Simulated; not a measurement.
# The cluster Ni2H (doublet): Born-Oppenheimer dynamics

Aim: follow the cluster Ni2H (doublet) for 15 steps with a Langevin thermostat (300 K) and see how far bonds stretch and how energy moves between motion and potential.

The runs use an electronic-structure code, Gaussian basis; revPBE/6-31G*.

1 further run of the same task is left out (for a known fault of the program). Runs told in other sessions of the task aren't counted.

## Step 1: Structure used throughout

An earlier r2SCAN-D4 in a triple-zeta def2 set relaxation fixed the geometry.

3 atoms, charge 0, spin multiplicity 2.

Atoms are counted from 1 here; the program's logs count them from 0.

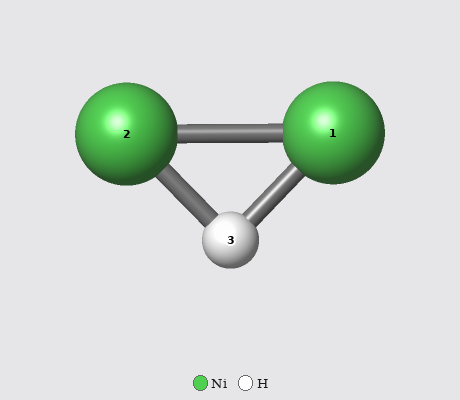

The geometry (nickel green, hydrogen white); atoms are numbered from 1 in the order of the file.

## Step 2: The run

Contents of in.yaml:

```yaml
crystal:
  periodic: [false, false, false]
  atoms:
    - {symbol: Ni, position_ang: [0.211321, 0.678615, -0.905538]}
    - {symbol: Ni, position_ang: [-0.654862, -0.076373, 0.943727]}
    - {symbol: H, position_ang: [0.443550, -0.602231, -0.038189]}
basis:
  gaussian: {orbitals: "6-31G*"}
magnetization: {spin_polarized: false, initial_magnetization: 1}
hamiltonian: {xc: {name: revPBE}}
md: {timestep: 2 fs, n_steps: 15, ensemble: nvt_langevin, temperature: 300, initial_velocities: maxwell_boltzmann, friction: 0.01, seed: 414}
scf: {omitted_lower_state_checks: [starts]}
```

On the command line:

```bash
> dft run in.yaml --threads 4 --pin off --events-out ev --progress --plain --max-ram 3916MiB
```

What it wrote (excerpt; [...] marks lines left out):

```text
Functional definition: revPBE
  name "revPBE"
  cite "Zhang & Yang, Phys. Rev. Lett. 80, 890 (1998) doi:10.1103/PhysRevLett.80.890"
  cite "Perdew, Burke & Ernzerhof, Phys. Rev. Lett. 77, 3865 (1996) doi:10.1103/PhysRevLett.77.3865"
[...]
774 factors; their error is unknown
[...]
mean field -82081.21690014 eV, -3016.4290844332 hartree, gradient 4.9e-9 eV, S^2 0.750000; 0 other end points of the search recorded, 0 dependent functions left out
[...]
reference -82081.21693558 eV, -3016.4290857355 hartree; 29, 28 occupied and 45, 46 virtual orbitals, 774 factors
md step     0: t =     0.00 fs  T =   200.0 K  F+E_penalty+E_count = -82081.21690014 eV  E_kin = 0.077556 eV  (175 SCF iters)
[...]
md step     4: t =     8.00 fs  T =   280.0 K  F+E_penalty+E_count = -82081.21516232 eV  E_kin = 0.108597 eV  (76 SCF iters)
[...]
md step     8: t =    16.00 fs  T =   277.6 K  F+E_penalty+E_count = -82081.24425720 eV  E_kin = 0.107648 eV  (76 SCF iters)
[...]
md step    12: t =    24.00 fs  T =   303.4 K  F+E_penalty+E_count = -82081.25761115 eV  E_kin = 0.117640 eV  (124 SCF iters)
[...]
md step    14: t =    28.00 fs  T =   361.6 K  F+E_penalty+E_count = -82081.28104624 eV  E_kin = 0.140231 eV  (75 SCF iters)
[...]
md step    15: t =    30.00 fs  T =   285.0 K  F+E_penalty+E_count = -82081.27004951 eV  E_kin = 0.110528 eV  (37 SCF iters)
Total energy: -82081.27008602 eV, -3016.4310389780 hartree
Atom 0 at     0.276695     0.634970    -0.816107 Å, force     0.097924    -0.313143     0.195843 eV/Å
Atom 1 at    -0.696427    -0.034966     0.880627 Å, force     0.341338    -0.173296    -0.201862 eV/Å
Atom 2 at     0.608380    -0.636839     0.050637 Å, force    -0.439262     0.486439     0.006019 eV/Å
Dipole moment:    -0.065400     0.099717    -0.025395 e Å
Checks for a lower state left out: starts
```

Run time: 80 s. Hardware: 4 threads of Arm Neoverse N1, shared host.

## Step 3: The trajectory

Step by step, with energies from the first frame:

```
time (fs)  T (K)  potential (meV)  Ni2–H3 (Å)
      0.0    200              0.0       1.564
      2.0    205             10.4       1.510
      4.0    173             27.7       1.475
      6.0    194             22.1       1.475
      8.0    280              1.7       1.509
     10.0    258             -6.8       1.552
     12.0    258             -7.1       1.588
     14.0    323            -11.5       1.610
     16.0    278            -27.4       1.615
     18.0    310            -41.8       1.618
     20.0    305            -41.6       1.615
     22.0    245            -31.5       1.612
     24.0    303            -40.7       1.621
     26.0    334            -61.2       1.639
     28.0    362            -64.1       1.655
     30.0    285            -53.2       1.659
```

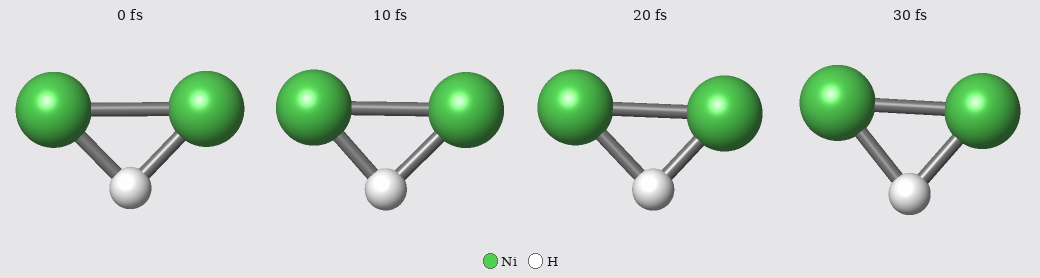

Four frames; sticks are those of the first frame.

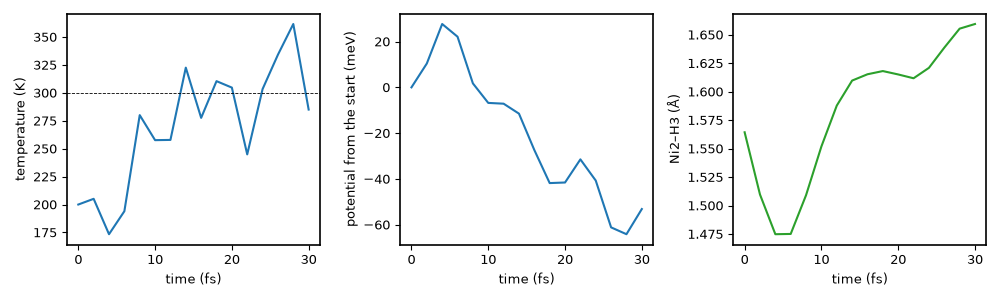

Temperature (the set value dashed), potential energy and the bond that swings most.

Positions (Å) and forces (eV/Å) at 30.0 fs:

```xyz
3

Ni    0.277    0.635   -0.816    0.098   -0.313    0.196
Ni   -0.696   -0.035    0.881    0.341   -0.173   -0.202
H     0.608   -0.637    0.051   -0.439    0.486    0.006
```

## Step 4: Summary of results

| quantity | value |
| --- | --- |
| length | 15 steps of 2.0 fs |
| temperature, first and last frame | 200, 285 K |
| temperature, second half | mean 303 K, from 245 to 362 K |
| swing of the potential | 92 meV |
| range of Ni2–H3 | 1.475 to 1.659 Å |

From 200 K at the start the temperature swings between 173 and 362 K: with 3 atoms it has no steady value yet; energy flows between kinetic and potential parts, and any thermostat adds or takes heat. The first value differs from the one set because the log counts other degrees of freedom than the draw of velocities did. Ni2–H3 swings most, by 0.18 Å; no bond breaks. A run of 30 fs gives no averages.
